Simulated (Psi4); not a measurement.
# C2H2F2 (vinylidene fluoride): wB97X-V/aug-cc-pVDZ

Aim: the vertical ionisation energy of C2H2F2 (vinylidene fluoride) at wB97X-V/aug-cc-pVDZ, from 2 runs. 

Program for the calculation: Psi4 1.11.

1 further run of the same task is left out (set aside as unsound or not needed).

**Experimental background.**

NIST CCCBDB quotes, for the gas: dipole moment 1.38 D.

The results are compared with them further down.

## Step 1: Starting point

C2H2F2 has 6 atoms, charge 0, and is taken as a singlet. SMILES: `C=C(F)F`. The shape is that of a PBE0-D4/def2-TZVP optimisation.

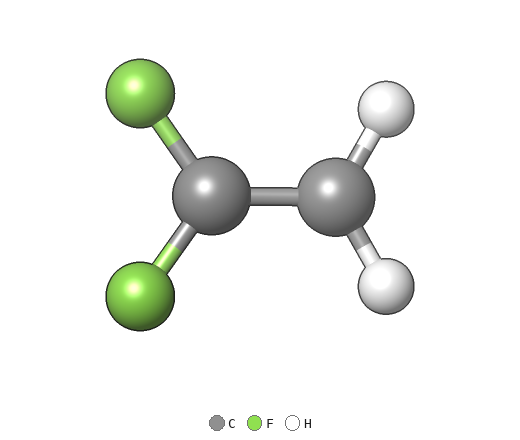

The structure, seen from a chosen angle (carbon grey, fluorine green, hydrogen white).

## Step 2: A single-point energy at wB97X-V/aug-cc-pVDZ

Contents of job.json:

```json
{
 "schema_name": "qcschema_input",
 "schema_version": 1,
 "molecule": {
  "schema_name": "qcschema_molecule",
  "schema_version": 2,
  "symbols": ["C", "C", "F", "F", "H", "H"],
  "geometry": [-0.21901926, 0.890061, -1.0287669, 0.19842124, -0.74568593, 0.79387394, -0.85963641, -0.68710442, 3.03792372, 1.73703625, -2.68737952, 0.64817606, 0.74493004, 0.68143524, -2.81266836, -1.52236337, 2.42792012, -0.72603278],
  "molecular_charge": 0,
  "molecular_multiplicity": 1,
  "fix_symmetry": "c1"
 },
 "driver": "energy",
 "model": {
  "method": "wb97x-v",
  "basis": "aug-cc-pVDZ"
 },
 "keywords": {
  "puream": true,
  "e_convergence": 1e-09,
  "d_convergence": 1e-08,
  "scf_type": "pk",
  "dft_radial_points": 99,
  "dft_spherical_points": 590
 }
}
```

The run is started by

```bash
$ psi4 --qcschema job.json -n 1 --memory 1600MB
```

stdout:

```text
[...]
  Running in c1 symmetry.
[...]
  Nuclear repulsion =  118.253191779495239
[...]
  Multiplicity = 1
[...]
  Nalpha       = 16
  Nbeta        = 16
[...]
    Number of basis functions: 110
[...]
   @RKS iter   1:  -276.86037173651897   -4.01354e-01   5.14788e-03 DIIS/ADIIS
[...]
   @RKS iter  11:  -277.01283481573410   -2.61480e-12   3.00299e-09 DIIS
[...]
    Orbital Energies [Eh]
    ---------------------
    Doubly Occupied:
       1A    -24.833924     2A    -24.833921     3A    -10.464034
       4A    -10.294303     5A     -1.440542     6A     -1.376026
       7A     -0.926531     8A     -0.775947     9A     -0.709894
      10A     -0.655566    11A     -0.649470    12A     -0.571654
      13A     -0.565535    14A     -0.552700    15A     -0.528846
      16A     -0.374097
[...]
  @RKS Final Energy:  -277.01283481573410
   => Energetics <=
    Nuclear Repulsion Energy =            118.2531917794952392
    One-Electron Energy =                -615.9536268371996357
    Two-Electron Energy =                 243.6247800893640374
    DFT Exchange-Correlation Energy =     -23.0681241203254288
    Empirical Dispersion Energy =           0.0000000000000000
    VV10 Nonlocal Energy =                  0.1309442729316903
    Total Energy =                       -277.0128348157340952
[...]
 Multipole Moments:
 ------------------------------------------------------------------------------------
     Multipole            Electronic (a.u.)      Nuclear  (a.u.)        Total (a.u.)
 ------------------------------------------------------------------------------------
 L = 1.  Multiply by 2.5417464519 to convert [e a0] to [Debye]
 Dipole X            :          0.7389387           -0.8221528           -0.0832141
 Dipole Y            :         -2.8953156            3.2212958            0.3259802
 Dipole Z            :          3.2261629           -3.5894198           -0.3632568
 Magnitude           :                                                    0.4951194
[...]
```

The result, in JSON:

```text
{
 "driver": "energy",
 "model": {
  "method": "wb97x-v",
  "basis": "aug-cc-pVDZ"
 },
 "success": true,
 "return_result": -277.0128348157341,
 "properties": {
  "calcinfo_nbasis": 110,
  "calcinfo_nmo": 110,
  "calcinfo_nalpha": 16,
  "calcinfo_nbeta": 16,
  "calcinfo_natom": 6,
  "nuclear_repulsion_energy": 118.25319177949524,
  "return_energy": -277.0128348157341,
  "scf_one_electron_energy": -615.9536268371996,
  "scf_two_electron_energy": 243.62478008936404,
  "scf_vv10_energy": 0.13094427293169028,
  "scf_xc_energy": -23.06812412032543,
  "scf_dipole_moment": [-0.08321408654189455, 0.325980179876451, -0.36325683637532125],
  "scf_total_energy": -277.0128348157341,
  "scf_iterations": 11
 }
}
```

Wall time 2.6 min (1 thread of AMD EPYC 7R43 (Zen 3), shared host); peak memory 0.68 GiB.

## Step 3: The doublet cation

Contents of calc.inp:

```
memory 1.6 GB

molecule molecule1 {
  1 2
  C
  C 1 1.314656
  F 2 1.313242 1 125.18537
  F 2 1.313249 3 109.62663 1 179.9995
  H 1 1.078669 2 119.68351 3 -179.99828
  H 1 1.078712 5 120.63326 2 -179.99501
  symmetry c1
}

set globals {
  reference uks
  puream true
  e_convergence 1e-09
  d_convergence 1e-08
  scf_type pk
  dft_radial_points 99
  dft_spherical_points 590
  maxiter 100
}

E = energy("wb97x-v/aug-cc-pVDZ")
```

The run is started by

```bash
$ psi4 -n 1 calc.inp calc.out
```

calc.out:

```text
[...]
  Running in c1 symmetry.
[...]
  Nuclear repulsion =  118.253193135146773
[...]
  Multiplicity = 2
[...]
  Nalpha       = 16
  Nbeta        = 15
[...]
    Number of basis functions: 110
[...]
   @UKS iter   1:  -276.55538033539113   -9.63622e-02   3.49053e-03 ADIIS/DIIS
[...]
   @UKS iter  13:  -276.62929159873369   -2.95586e-12   4.07336e-09 DIIS
[...]
   @S^2 Observed:                7.522135913E-01
[...]
    Orbital Energies [Eh]
    ---------------------
    Alpha Occupied:
       1A    -25.128026     2A    -25.128024     3A    -10.807892
       4A    -10.647481     5A     -1.728407     6A     -1.661429
       7A     -1.271565     8A     -1.061805     9A     -0.996562
      10A     -0.951259    11A     -0.949914    12A     -0.856797
      13A     -0.853755    14A     -0.845601    15A     -0.814472
      16A     -0.714405
    Alpha Virtual:
      17A     -0.212216    18A     -0.126791    19A     -0.090300
      20A     -0.081340    21A     -0.069405    22A     -0.065985
      23A     -0.038340    24A     -0.029443    25A     -0.016196
[...]
  @UKS Final Energy:  -276.62929159873369
   => Energetics <=
    Nuclear Repulsion Energy =            118.2531931351467733
    One-Electron Energy =                -606.4290826338856277
    Two-Electron Energy =                 234.2976678465827831
    DFT Exchange-Correlation Energy =     -22.8793441800739643
    Empirical Dispersion Energy =           0.0000000000000000
    VV10 Nonlocal Energy =                  0.1282742334963811
    Total Energy =                       -276.6292915987336869
[...]
 Multipole Moments:
 ------------------------------------------------------------------------------------
     Multipole            Electronic (a.u.)      Nuclear  (a.u.)        Total (a.u.)
 ------------------------------------------------------------------------------------
 L = 1.  Multiply by 2.5417464519 to convert [e a0] to [Debye]
 Dipole X            :         -0.0000591            0.0000859            0.0000268
 Dipole Y            :          0.0000064           -0.0000102           -0.0000038
 Dipole Z            :          3.0691326           -4.8925059           -1.8233733
 Magnitude           :                                                    1.8233733
[...]
```

Run time: 3.5 min. Hardware: 1 thread of AMD EPYC 7R43 (Zen 3), shared host; peak memory 0.69 GiB.

## Step 4: Summary of results

Level: wB97X-V/aug-cc-pVDZ.

| quantity | value |
| --- | --- |
| singlet C2H2F2: total energy | -277.01283 Eh |
| singlet C2H2F2: dipole moment | 1.26 D |
| singlet C2H2F2: HOMO energy | -10.18 eV |
| singlet C2H2F2: LUMO energy | 1.03 eV |
| singlet C2H2F2: HOMO–LUMO gap | 11.21 eV |
| doublet cation: total energy | -276.62929 Eh |
| doublet cation: HOMO energy (highest over α and β) | -19.44 eV |
| doublet cation: LUMO energy (lowest over α and β) | -10.72 eV |
| doublet cation: ⟨S²⟩ | 0.752 |
| vertical ionisation energy (to the doublet cation) | 10.437 eV |

What this shows: Removing an electron at fixed nuclei costs 10.44 eV (241 kcal/mol). The negative HOMO energy of the first species, 10.18 eV, lies 0.26 eV below that difference. At wB97X-V/aug-cc-pVDZ: Experiment gives 1.38 D for the dipole moment (NIST CCCBDB), so the computed value is 0.12 D (9 %) too low.
